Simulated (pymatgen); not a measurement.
# BaC₂ seen with X-rays and with neutrons

BaC₂, tetragonal, space group I4/mmm (No. 139), with a = 4.407 Å and c = 7.269 Å (computed by DFT). The two patterns below are simulations from the same structure, for Mo Kα radiation (0.7107 Å) and neutrons of 1.494 Å (without magnetic scattering). The axis d doesn’t depend on the wavelength, so lines of the same planes stand at the same place.

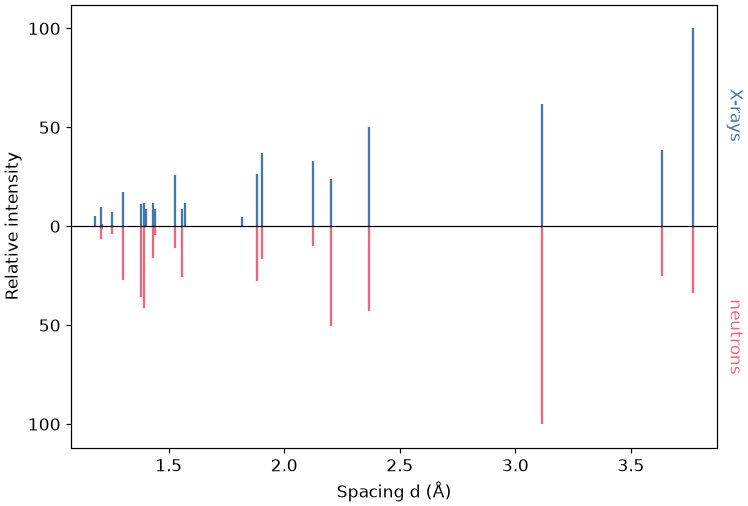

In the range that both cover, (101) (d = 3.768 Å) is the strongest line with X-rays and (110) (d = 3.116 Å) with neutrons. (110) goes from 62 % with X-rays to 100 % with neutrons. (101) goes from 100 % with X-rays to 34 % with neutrons. X-rays scatter from electrons, so Ba with 56 of them outweighs C with 6, and the atoms' scattering falls off towards small d. Neutrons scatter from nuclei, without such a fall-off, and with scattering lengths that have nothing to do with the number of electrons: 5.1 fm for Ba and 6.6 fm for C. The X-ray pattern was computed with the atoms at rest, the neutron pattern with B factors of 0.3 to 0.6 Å². Both patterns are scaled to their strongest line in the range shown; lines under about 1 % are missing. The run says nothing on whether this crystal structure is the stable one.

What the underlying runs cost (pymatgen, BaC2), all on 1 thread of Arm Neoverse V2, shared host:

| run | wall time |
| --- | --- |
| X-ray powder pattern | 1.3 s |
| neutron powder pattern | 1.5 s |
